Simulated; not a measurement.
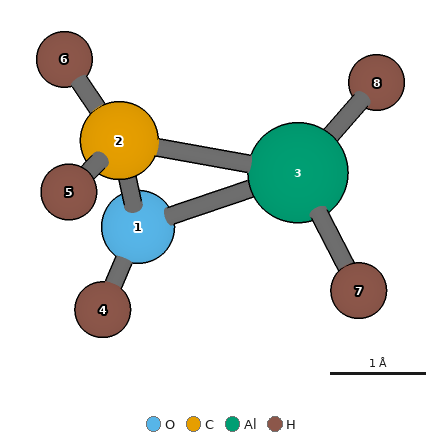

**Figure 1.** The starting structure (ball-and-stick view, seen at a tilt; atoms are numbered from 1 in the order of the input). Sticks mark near contacts. Bond lengths as drawn: Al–C 1.95 Å, Al–H 1.58 to 1.59 Å, Al–O 1.96 Å, C–H 1.09 Å, C–O 1.52 Å and H–O 0.96 Å.

# Molecular dynamics of CH5AlO (part 1 of 2)

- system: CH5AlO
- method: RKS revPBE/6-31G*

The geometry comes from this level: PBE0-D4/def2-TZVP. Figures and captions count atoms from 1; the log counts them from 0 in places.

## Input file
```yaml
crystal:
  periodic: [false, false, false]
  atoms:
    - {symbol: O, position_ang: [-0.535038, 0.377591, -0.858197]}
    - {symbol: C, position_ang: [-0.173154, 0.741503, 0.571046]}
    - {symbol: Al, position_ang: [0.802812, -0.818739, -0.058601]}
    - {symbol: H, position_ang: [-1.459252, 0.124061, -0.927844]}
    - {symbol: H, position_ang: [-1.052685, 0.640405, 1.204482]}
    - {symbol: H, position_ang: [0.178255, 1.769868, 0.553465]}
    - {symbol: H, position_ang: [0.122260, -2.224753, 0.229979]}
    - {symbol: H, position_ang: [2.208801, -0.666938, -0.770231]}
basis:
  gaussian: {orbitals: "6-31G*"}
hamiltonian: {xc: {name: revPBE}}
md: {timestep: 1 fs, n_steps: 30, ensemble: nve, temperature: 1500, initial_velocities: maxwell_boltzmann, seed: 4}
```

Machine: 2 threads of Arm Neoverse V2, 23 GiB of memory available, shared host.

Launched with:
```bash
dft run in.yaml --threads 2 --pin off --events-out ev --progress --plain --max-ram 4352MiB
```

## The program's output
```
Functional definition: revPBE
  name "revPBE"
  cite "Zhang & Yang, Phys. Rev. Lett. 80, 890 (1998) doi:10.1103/PhysRevLett.80.890"
  cite "Perdew, Burke & Ernzerhof, Phys. Rev. Lett. 77, 3865 (1996) doi:10.1103/PhysRevLett.77.3865"
  parameter kappa = 1.245
  parameter beta = 0.06672455060314922
  exchange = pbe_x(kappa = kappa, mu = beta*pi^2/3)
  correlation = pbe_c(beta = beta)
734 factors; their error is unknown
mean field evaluation 1: about -9753.0811 eV, gradient 4.9e1 eV
mean field evaluation 2: about -9739.7250 eV, gradient 9.0e1 eV
mean field evaluation 4: about -9758.3654 eV, gradient 7.1e0 eV
mean field evaluation 8: about -9758.4707 eV, gradient 1.2e-1 eV
mean field evaluation 16: about -9758.4364 eV, gradient 6.7e-5 eV
mean field -9758.43640337 eV, -358.6159233180 hartree, gradient 6.7e-5 eV, S^2 0.000000; 0 other end points of the search recorded, 0 dependent functions left out
the calculation of the forces begins
reference -9758.43645562 eV, -358.6159252381 hartree; 16, 16 occupied and 43, 43 virtual orbitals, 734 factors
md step     0: t =     0.00 fs  T =  1500.0 K  F+E_penalty+E_count = -9758.43640337 eV  E_kin = 1.163340 eV  conserved = -9757.27306338 eV  (23 SCF iters)
these checks for a lower state are left out or cut short: starts, cluster_reference, orbital_swaps, neighbouring_geometries, increment
734 factors; their error is unknown
mean field -9758.20099043 eV, -358.6072720522 hartree, gradient 2.0e-5 eV, S^2 0.000000; 0 other end points of the search recorded, 0 dependent functions left out
the calculation of the forces begins
reference -9758.20104290 eV, -358.6072739803 hartree; 16, 16 occupied and 43, 43 virtual orbitals, 734 factors
md step     1: t =     1.00 fs  T =  1210.8 K  F+E_penalty+E_count = -9758.20099043 eV  E_kin = 0.939057 eV  conserved = -9757.26193351 eV  (26 SCF iters)
[... from here on the SCF iterations and repeated set-up lines of each step are left out, up to the last step ...]
md step     2: t =     2.00 fs  T =   783.9 K  F+E_penalty+E_count = -9757.83685628 eV  E_kin = 0.607934 eV  conserved = -9757.22892219 eV  (27 SCF iters)
md step     3: t =     3.00 fs  T =   708.9 K  F+E_penalty+E_count = -9757.78992900 eV  E_kin = 0.549759 eV  conserved = -9757.24016982 eV  (27 SCF iters)
md step     4: t =     4.00 fs  T =   864.3 K  F+E_penalty+E_count = -9757.93227525 eV  E_kin = 0.670342 eV  conserved = -9757.26193301 eV  (27 SCF iters)
md step     5: t =     5.00 fs  T =   869.1 K  F+E_penalty+E_count = -9757.93362583 eV  E_kin = 0.674072 eV  conserved = -9757.25955411 eV  (27 SCF iters)
md step     6: t =     6.00 fs  T =   677.1 K  F+E_penalty+E_count = -9757.77603222 eV  E_kin = 0.525127 eV  conserved = -9757.25090530 eV  (27 SCF iters)
md step     7: t =     7.00 fs  T =   437.7 K  F+E_penalty+E_count = -9757.58065996 eV  E_kin = 0.339464 eV  conserved = -9757.24119566 eV  (27 SCF iters)
md step     8: t =     8.00 fs  T =   343.7 K  F+E_penalty+E_count = -9757.50024722 eV  E_kin = 0.266562 eV  conserved = -9757.23368549 eV  (27 SCF iters)
md step     9: t =     9.00 fs  T =   508.8 K  F+E_penalty+E_count = -9757.63596269 eV  E_kin = 0.394585 eV  conserved = -9757.24137777 eV  (27 SCF iters)
md step    10: t =    10.00 fs  T =   792.9 K  F+E_penalty+E_count = -9757.87227890 eV  E_kin = 0.614960 eV  conserved = -9757.25731932 eV  (27 SCF iters)
md step    11: t =    11.00 fs  T =   909.2 K  F+E_penalty+E_count = -9757.97258165 eV  E_kin = 0.705151 eV  conserved = -9757.26743110 eV  (28 SCF iters)
md step    12: t =    12.00 fs  T =   726.8 K  F+E_penalty+E_count = -9757.81772270 eV  E_kin = 0.563655 eV  conserved = -9757.25406740 eV  (28 SCF iters)
md step    13: t =    13.00 fs  T =   543.7 K  F+E_penalty+E_count = -9757.64766710 eV  E_kin = 0.421634 eV  conserved = -9757.22603285 eV  (27 SCF iters)
md step    14: t =    14.00 fs  T =   768.1 K  F+E_penalty+E_count = -9757.83776119 eV  E_kin = 0.595740 eV  conserved = -9757.24202149 eV  (27 SCF iters)
md step    15: t =    15.00 fs  T =  1169.2 K  F+E_penalty+E_count = -9758.17600994 eV  E_kin = 0.906751 eV  conserved = -9757.26925861 eV  (27 SCF iters)
md step    16: t =    16.00 fs  T =  1275.2 K  F+E_penalty+E_count = -9758.25410195 eV  E_kin = 0.988977 eV  conserved = -9757.26512469 eV  (28 SCF iters)
md step    17: t =    17.00 fs  T =  1069.2 K  F+E_penalty+E_count = -9758.07829636 eV  E_kin = 0.829247 eV  conserved = -9757.24904952 eV  (26 SCF iters)
md step    18: t =    18.00 fs  T =   805.4 K  F+E_penalty+E_count = -9757.86588040 eV  E_kin = 0.624615 eV  conserved = -9757.24126497 eV  (28 SCF iters)
md step    19: t =    19.00 fs  T =   646.6 K  F+E_penalty+E_count = -9757.74307414 eV  E_kin = 0.501457 eV  conserved = -9757.24161674 eV  (28 SCF iters)
md step    20: t =    20.00 fs  T =   614.3 K  F+E_penalty+E_count = -9757.71931095 eV  E_kin = 0.476419 eV  conserved = -9757.24289148 eV  (28 SCF iters)
md step    21: t =    21.00 fs  T =   675.0 K  F+E_penalty+E_count = -9757.77201177 eV  E_kin = 0.523489 eV  conserved = -9757.24852255 eV  (28 SCF iters)
md step    22: t =    22.00 fs  T =   715.1 K  F+E_penalty+E_count = -9757.81441547 eV  E_kin = 0.554569 eV  conserved = -9757.25984669 eV  (27 SCF iters)
md step    23: t =    23.00 fs  T =   583.9 K  F+E_penalty+E_count = -9757.71016867 eV  E_kin = 0.452816 eV  conserved = -9757.25735227 eV  (28 SCF iters)
md step    24: t =    24.00 fs  T =   398.8 K  F+E_penalty+E_count = -9757.54347728 eV  E_kin = 0.309278 eV  conserved = -9757.23419916 eV  (27 SCF iters)
md step    25: t =    25.00 fs  T =   494.4 K  F+E_penalty+E_count = -9757.62516942 eV  E_kin = 0.383469 eV  conserved = -9757.24170005 eV  (27 SCF iters)
md step    26: t =    26.00 fs  T =   766.4 K  F+E_penalty+E_count = -9757.85778194 eV  E_kin = 0.594373 eV  conserved = -9757.26340862 eV  (27 SCF iters)
md step    27: t =    27.00 fs  T =   852.3 K  F+E_penalty+E_count = -9757.92183112 eV  E_kin = 0.661028 eV  conserved = -9757.26080328 eV  (27 SCF iters)
md step    28: t =    28.00 fs  T =   708.6 K  F+E_penalty+E_count = -9757.80009962 eV  E_kin = 0.549568 eV  conserved = -9757.25053154 eV  (28 SCF iters)
md step    29: t =    29.00 fs  T =   503.3 K  F+E_penalty+E_count = -9757.63145474 eV  E_kin = 0.390302 eV  conserved = -9757.24115240 eV  (28 SCF iters)
these checks for a lower state are left out or cut short: starts, cluster_reference, orbital_swaps, neighbouring_geometries, increment
734 factors; their error is unknown
mean field -9757.55938530 eV, -358.5836934986 hartree, gradient 1.5e-5 eV, S^2 0.000000; 0 other end points of the search recorded, 0 dependent functions left out
the calculation of the forces begins
reference -9757.55943723 eV, -358.5836954069 hartree; 16, 16 occupied and 43, 43 virtual orbitals, 734 factors
734 factors; their error is unknown
mean field evaluation 256: about -9757.5975 eV, gradient 7.7e-2 eV
mean field -9757.55938530 eV, -358.5836934986 hartree, gradient 1.6e-5 eV, S^2 0.000000; 1 other end points of the search recorded, 0 dependent functions left out
the calculation of the forces begins
reference -9757.55943723 eV, -358.5836954069 hartree; 16, 16 occupied and 43, 43 virtual orbitals, 734 factors
md step    30: t =    30.00 fs  T =   417.1 K  F+E_penalty+E_count = -9757.55938530 eV  E_kin = 0.323477 eV  conserved = -9757.23590827 eV  (27 SCF iters)
```

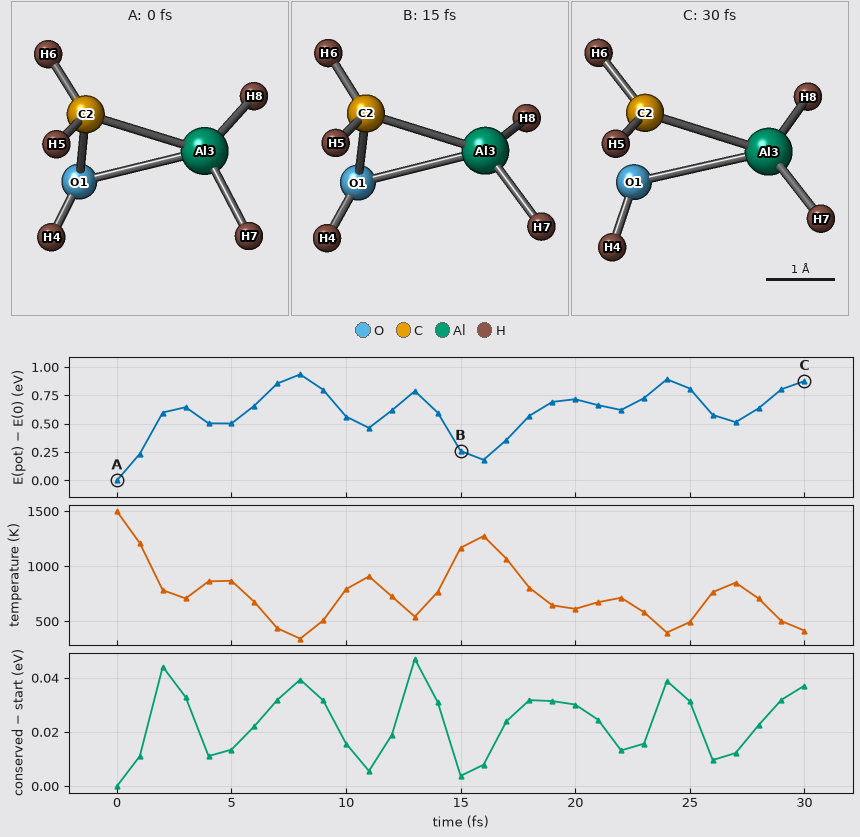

**Figure 2.** Frames of the molecular dynamics (ball-and-stick, seen at a tilt) above the curves, on which the letters mark them. The trajectory kept here has 31 frames over 30 fs. The temperature starts at 1500 K, ranges from 344 to 1500 K and averages 731 K over the second half. The potential energy ends 0.877 eV above its first value. The conserved quantity stays within 0.047 eV. After an unweighted best fit of the last frame on the first, the root-mean-square displacement is 0.20 Å.

```
Total energy: -9757.55943723 eV, -358.5836954069 hartree
Atom 0 at    -0.569025     0.448045    -0.922866 Å, force    -1.099945    -1.338863     0.167383 eV/Å
Atom 1 at    -0.186402     0.753375     0.629935 Å, force    -1.204637     1.631843     0.023250 eV/Å
Atom 2 at     0.825985    -0.871310    -0.044331 Å, force     0.985744     1.587986    -0.884753 eV/Å
Atom 3 at    -1.494149     0.058796    -1.138875 Å, force     1.364612     0.748852     0.949173 eV/Å
Atom 4 at    -1.136247     0.614970     1.408854 Å, force     2.051047     0.578719    -2.093618 eV/Å
Atom 5 at     0.137669     1.907721     0.449557 Å, force    -0.772211    -2.521705     1.016709 eV/Å
Atom 6 at     0.308201    -2.243333     0.589730 Å, force    -0.061023    -0.176505    -0.204355 eV/Å
Atom 7 at     2.258920    -0.548019    -1.076682 Å, force    -1.263587    -0.510327     1.026211 eV/Å
Dipole moment:    -0.541657     0.057295     0.074495 e Å
```

## Trajectory as extended XYZ (Å, eV, eV/Å), 31 frames, from step=0 to step=30
```
8
Properties=species:S:1:pos:R:3:forces:R:3 step=0 time_fs=0.0 energy=-9758.43640 temperature=1500.0
O    -0.5350    0.3776   -0.8582    0.4410   0.4485  -0.7065
C    -0.1732    0.7415    0.5710    0.0685   0.1128   0.4336
Al    0.8028   -0.8187   -0.0586    0.4054  -0.4232   0.1466
H    -1.4593    0.1241   -0.9278   -0.8375  -0.2806  -0.0203
H    -1.0527    0.6404    1.2045   -0.3234  -0.0099   0.2451
H     0.1783    1.7699    0.5535    0.1241   0.3863   0.0028
H     0.1223   -2.2248    0.2300   -0.1250  -0.2560   0.0455
H     2.2088   -0.6669   -0.7702    0.2469   0.0222  -0.1468
8
Properties=species:S:1:pos:R:3:forces:R:3 step=1 time_fs=1.0 energy=-9758.20099 temperature=1210.8
O    -0.5283    0.3766   -0.8603   -0.9304   0.2968  -0.6752
C    -0.1793    0.7433    0.5691    1.4158  -1.8870  -0.7688
Al    0.8034   -0.8157   -0.0576   -0.3807  -0.7565   0.5850
H    -1.4852    0.1452   -0.8569    0.3011  -0.0991  -0.2839
H    -1.0216    0.6314    1.1486   -2.2779  -0.2753   1.6980
H     0.1747    1.7083    0.5773    0.9568   2.6881  -0.0616
H     0.1380   -2.2428    0.2316   -0.0925  -0.1123   0.0424
H     2.1424   -0.6867   -0.7803    1.0077   0.1454  -0.5360
8
Properties=species:S:1:pos:R:3:forces:R:3 step=2 time_fs=2.0 energy=-9757.83686 temperature=783.9
O    -0.5221    0.3757   -0.8627   -2.1925   0.2203  -0.5285
C    -0.1843    0.7435    0.5665    2.3580  -3.1069  -1.5241
Al    0.8038   -0.8129   -0.0565   -1.1023  -1.0963   1.0293
H    -1.5083    0.1654   -0.7886    1.3397   0.0091  -0.6920
H    -1.0123    0.6198    1.1089   -3.5814  -0.4608   2.6331
H     0.1803    1.6724    0.6006    1.5266   4.1457  -0.0174
H     0.1528   -2.2618    0.2335   -0.0552   0.0403   0.0382
H     2.0856   -0.7050   -0.7955    1.7071   0.2487  -0.9385
8
Properties=species:S:1:pos:R:3:forces:R:3 step=3 time_fs=3.0 energy=-9757.78993 temperature=708.9
O    -0.5173    0.3750   -0.8655   -2.9434   0.2545  -0.3665
C    -0.1875    0.7413    0.5627    2.1784  -2.3916  -0.8976
Al    0.8039   -0.8105   -0.0549   -1.5004  -1.4120   1.3225
H    -1.5186    0.1856   -0.7269    1.8775  -0.0033  -1.1390
H    -1.0373    0.6037    1.0944   -2.8705  -0.2956   2.2536
H     0.2005    1.6762    0.6237    1.1715   3.3522   0.0010
H     0.1671   -2.2805    0.2359   -0.0207   0.1841   0.0343
H     2.0452   -0.7210   -0.8196    2.1077   0.3117  -1.2083
8
Properties=species:S:1:pos:R:3:forces:R:3 step=4 time_fs=4.0 energy=-9757.93227 temperature=864.3
O    -0.5142    0.3745   -0.8686   -3.0857   0.3712  -0.2671
C    -0.1888    0.7372    0.5582    1.2929  -0.5669   0.6269
Al    0.8034   -0.8085   -0.0529   -1.4074  -1.6713   1.3220
H    -1.5109    0.2058   -0.6762    1.8245  -0.1064  -1.4950
H    -1.0898    0.5849    1.1015   -0.8443   0.1309   1.1039
H     0.2320    1.7120    0.6469    0.1709   1.2051  -0.1194
H     0.1812   -2.2975    0.2386    0.0062   0.3069   0.0325
H     2.0249   -0.7340   -0.8553    2.0428   0.3306  -1.2039
8
Properties=species:S:1:pos:R:3:forces:R:3 step=5 time_fs=5.0 energy=-9757.93363 temperature=869.1
O    -0.5130    0.3741   -0.8717   -2.5654   0.5545  -0.2701
C    -0.1892    0.7326    0.5542    0.5178   1.0049   1.9801
Al    0.8024   -0.8072   -0.0504   -0.8836  -1.8552   1.0099
H    -1.4857    0.2251   -0.6398    1.1366  -0.2747  -1.6473
H    -1.1503    0.5672    1.1192    0.9574   0.5141   0.0968
H     0.2651    1.7595    0.6689   -0.7472  -0.6633  -0.3003
H     0.1953   -2.3114    0.2416    0.0229   0.4002   0.0342
H     2.0242   -0.7438   -0.9026    1.5614   0.3195  -0.9034
8
Properties=species:S:1:pos:R:3:forces:R:3 step=6 time_fs=6.0 energy=-9757.77603 temperature=677.1
O    -0.5133    0.3741   -0.8751   -1.3531   0.7940  -0.4186
C    -0.1891    0.7287    0.5518    0.0945   1.9355   2.7883
Al    0.8011   -0.8066   -0.0476   -0.1618  -1.9575   0.5051
H    -1.4497    0.2416   -0.6191   -0.2095  -0.4963  -1.5215
H    -1.2017    0.5545    1.1378    2.0245   0.7312  -0.5194
H     0.2910    1.8005    0.6880   -1.3062  -1.7597  -0.4514
H     0.2097   -2.3216    0.2449    0.0279   0.4573   0.0400
H     2.0384   -0.7506   -0.9585    0.8838   0.2955  -0.4224
8
Properties=species:S:1:pos:R:3:forces:R:3 step=7 time_fs=7.0 energy=-9757.58066 temperature=437.7
O    -0.5145    0.3746   -0.8787    0.2574   1.0436  -0.6776
C    -0.1890    0.7265    0.5516   -0.0882   2.3529   3.1293
Al    0.7998   -0.8066   -0.0446    0.5270  -1.9722  -0.0364
H    -1.4157    0.2535   -0.6130   -1.9013  -0.7287  -1.1693
H    -1.2337    0.5488    1.1515    2.5062   0.8072  -0.8341
H     0.3044    1.8247    0.7028   -1.5499  -2.2430  -0.5485
H     0.2243   -2.3274    0.2486    0.0203   0.4719   0.0497
H     2.0611   -0.7545   -1.0184    0.2285   0.2683   0.0869
8
Properties=species:S:1:pos:R:3:forces:R:3 step=8 time_fs=8.0 energy=-9757.50025 temperature=343.7
O    -0.5154    0.3757   -0.8827    1.2826   1.1841  -0.7766
C    -0.1889    0.7261    0.5539   -0.1697   2.3869   3.1155
Al    0.7986   -0.8074   -0.0416    1.0558  -1.8934  -0.5094
H    -1.3998    0.2583   -0.6181   -2.9183  -0.8525  -0.8946
H    -1.2418    0.5508    1.1571    2.5936   0.7856  -0.9295
H     0.3030    1.8275    0.7123   -1.5548  -2.2913  -0.5927
H     0.2392   -2.3287    0.2528    0.0002   0.4396   0.0640
H     2.0860   -0.7559   -1.0775   -0.2892   0.2408   0.5233
```

Time and hardware: the run behind this (8 atoms in its input) took 22 s of wall time on 2 threads of Arm Neoverse V2. The machine was shared, so the time is rough. The program was a development build.
